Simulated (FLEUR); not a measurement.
## A series of single points on Ti

System: Ti (1 atom in the cell).
Method: Kohn-Sham DFT of a periodic cell, PBEsol, all-electron, no spin polarisation (FLEUR MaX-R8.1 (later development tree)).

The 5 runs differ only in the geometry, by an even scaling of the cell at fixed fractional positions. The structure derives from an entry of the Crystallography Open Database.

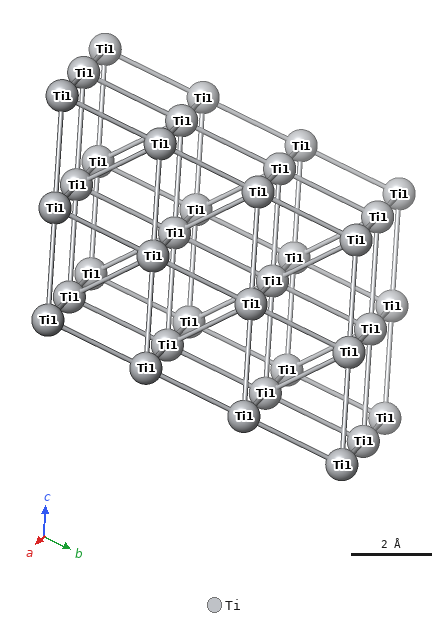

Figure 1. The structure of run 3 (ball-and-stick view of the cell of the calculation, repeated 2 × 3 × 2, seen slightly off an axis; atoms are numbered from 1 in the order of the input).

## Input of run 3
```
<?xml version="1.0" encoding="UTF-8" standalone="no"?>
<fleurInput fleurInputVersion="0.39">
   <comment>
      Ti                                                                                                  
   </comment>
   <calculationSetup>
      <cutoffs Kmax="4.1" Gmax="12.7" GmaxXC="12.7" numbands="0"/>
      <scfLoop itmax="60" minDistance="0.00001" maxIterBroyd="15" imix="Anderson" alpha="0.05" precondParam="0.0" spinf="2.0" sdNocoIR="T"/>
      <coreElectrons ctail="T" frcor="F" kcrel="0" coretail_lmax="0"/>
      <xcFunctional name="PBEs" relativisticCorrections="F"/>
      <magnetism jspins="1"/>
      <soc l_soc="F" theta="0.0" phi="0.0" spav="F"/>
      <expertModes spex="0" secvar="F"/>
      <geometryOptimization l_f="F" forcealpha="1.0" forcemix="BFGS" epsdisp="0.00001" epsforce="0.00001"/>
      <ldaU l_linMix="F" mixParam="0.05" spinf="1.0"/>
   </calculationSetup>
   <cell>
      <bzIntegration valenceElectrons="12.0" mode="hist" fermiSmearingEnergy="0.00183747">
         <kPointListSelection listName="default-1"/>
         <!-- k-points included here -->
         <xi:include xmlns:xi="http://www.w3.org/2001/XInclude" href="kpts.xml"> </xi:include>
      </bzIntegration>
      <!-- symmetry operations included here -->
      <xi:include xmlns:xi="http://www.w3.org/2001/XInclude" href="sym.xml"> </xi:include>
      <bulkLattice scale="1.0000000000">
         <bravaisMatrix>
            <row-1>   -3.1010405704685997     3.1010405704685997     3.1010405704685997</row-1>
            <row-2>    3.1010405704685997    -3.1010405704685997     3.1010405704685997</row-2>
            <row-3>    3.1010405704685997     3.1010405704685997    -3.1010405704685997</row-3>
         </bravaisMatrix>
      </bulkLattice>
   </cell>
   <atomSpecies>
      <species name="Titanium (Ti)" element="Ti" atomicNumber="22">
         <mtSphere radius="2.44" gridPoints="823" logIncrement="0.015"/>
         <atomicCutoffs lmax="10" lnonsphr="8"/>
         <electronConfig flipSpins="F">
            <coreConfig>(1s1/2) (2s1/2) (2p1/2) (2p3/2)</coreConfig>
            <valenceConfig>(3s1/2) (3p1/2) (3p3/2) (4s1/2) (3d3/2) (3d5/2)</valenceConfig>
            <stateOccupation state="(3d3/2)" spinUp="0.400000" spinDown="0.400000"/>
            <stateOccupation state="(3d5/2)" spinUp="0.600000" spinDown="0.600000"/>
         </electronConfig>
         <energyParameters s="4" p="4" d="3" f="4"/>
         <lo type="SCLO" l="0" n="3" eDeriv="0"/>
         <lo type="SCLO" l="1" n="3" eDeriv="0"/>
         <lo type="SCLO" l="1" n="3" eDeriv="1"/>
         <lo type="SCLO" l="2" n="3" eDeriv="2"/>
         <lo type="SCLO" l="3" n="4" eDeriv="2"/>
      </species>
   </atomSpecies>
   <atomGroups>
      <atomGroup species="Titanium (Ti)">
         <relPos label="                   1">.0000000000 .0000000000 .0000000000</relPos>
         <force calculate="T" relaxXYZ="TTT"/>
      </atomGroup>
   </atomGroups>
   <output dos="F" band="F" slice="F">
      <checks vchk="F" cdinf="F"/>
      <bandDOS minEnergy="-.5*Htr" maxEnergy="0.5*Htr" sigma="0.015" storeEVData="T"/>
      <vacuumDOS vacdos="F" integ="F" star="F" nstars="0" locx1="0.0" locy1="0.0" locx2="0.0" locy2="0.0" nstm="0" tworkf="0.0"/>
      <unfoldingBand unfoldBand="F" supercellX="1" supercellY="1" supercellZ="1"/>
      <plotting iplot="0" polar="F">
         <plot TwoD="T" vec1="  1.0  0.0  0.0" vec2="  0.0  1.0  0.0" vec3="  0.0  0.0  1.0" zero="  0.0  0.0  0.0" file="plot"/>
      </plotting>
      <chargeDensitySlicing numkpt="0" minEigenval="0.0" maxEigenval="0.0" nnne="0" pallst="F"/>
      <specialOutput eonly="F"/>
      <moessbauerParams electricFieldGradient="T" isomerShift="T" coreHyperfine="T" valenceHyperfine="T"/>
      <magneticCircularDichroism mcd="F" energyLo="-10.0" energyUp="0.0"/>
   </output>
  <!-- We include the file relax.xml here to enable relaxations (see documentation) -->
  <xi:include xmlns:xi="http://www.w3.org/2001/XInclude" href="relax.xml"> <xi:fallback/> </xi:include>
</fleurInput>
```

Command:
```bash
inpgen -f crystal.txt -profile fastHighL; fleur_MPI
```

Run 4 has the same physical settings and fractional positions; its lattice vectors (Å) are:
```
  -1.662595    1.662595    1.662595
   1.662595   -1.662595    1.662595
   1.662595    1.662595   -1.662595
```

## Results, with one run withheld

```tsv
run	volume per atom (Å³)	free energy per atom, from the lowest run given (meV)
1	16.616	0.00
2	16.969	3.91
3	17.676	25.48
4	18.383	?
5	18.737	86.29
```

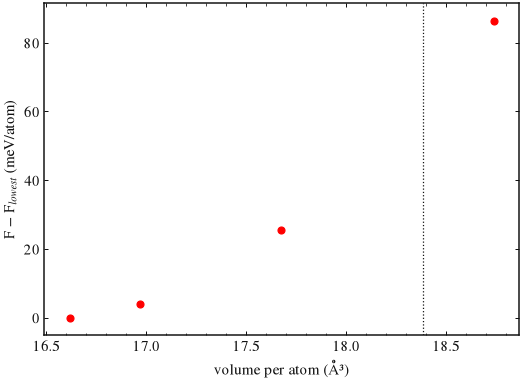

Figure 2. Free energy per atom of the runs given; the dotted line marks run 4.

Fit the runs given and predict run 4.

A quadratic polynomial in V^(−2/3) (the Birch–Murnaghan form), fitted to the 4 runs given, misses them by at most 0.04 meV per atom. With x = V^(−2/3) − 0.14853 Å⁻², it reads F = 17.421 − 6313.7 x + 5.6786e+05 x² (meV per atom). At run 4 it gives 62.74 meV per atom, and the run itself gives 62.68. The fit has no minimum inside this range.

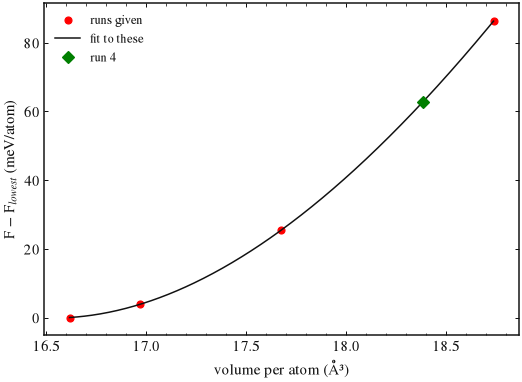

Figure 3. The fit and the withheld run.

## Output (run 4)
```
Welcome to FLEUR        (www.flapw.de)
      MaX-Release 8.1          (www.max-centre.eu)

 ========== k-point set info ==========
 Selected k-point list: default-1
 k-point list type: mesh
 11 x 11 x 11
 Number of k points: 56

 ------------Calculation Setup---------------------------
 Number of MPI-tasks      :            1
 Number of PE/node        :            1
 Number of OMP-threads    :            1
 Most efficient MPI parallelization for:
           1           2           4           7           8          14          28          56
 Additional eigenvalue parallelization possible
 Number of basis functions:          185
 Approximate size of matrices (H+S) per k-point:         0.001 GB
 --------------------------------------------------------

 Iteration:     1   Distance:       7.01071365 me/bohr^3

 Iteration:     2   Distance:       6.09134920 me/bohr^3

 Iteration:     3   Distance:       1.70355697 me/bohr^3

 Iteration:     4   Distance:       1.61740666 me/bohr^3

 Iteration:     5   Distance:       0.43735167 me/bohr^3

 Iteration:     6   Distance:       0.24477008 me/bohr^3

 Iteration:     7   Distance:       0.02745914 me/bohr^3

 Iteration:     8   Distance:       0.00310218 me/bohr^3

 Iteration:     9   Distance:       0.00248376 me/bohr^3

 Iteration:    10   Distance:       0.00001805 me/bohr^3

 Iteration:    11   Distance:       0.00008141 me/bohr^3

 Iteration:    12   Distance:       0.00000372 me/bohr^3

 ********************************************************************
 Run finished successfully
 Stop message:
   all done
 ********************************************************************
```

Run times: 5 timed runs behind this (PBEsol equation of state) needed 9.4 to 10 s of wall time each (median 9.7 s), on one thread of Arm Neoverse V1. The hosts were shared with other jobs, which can slow a run.
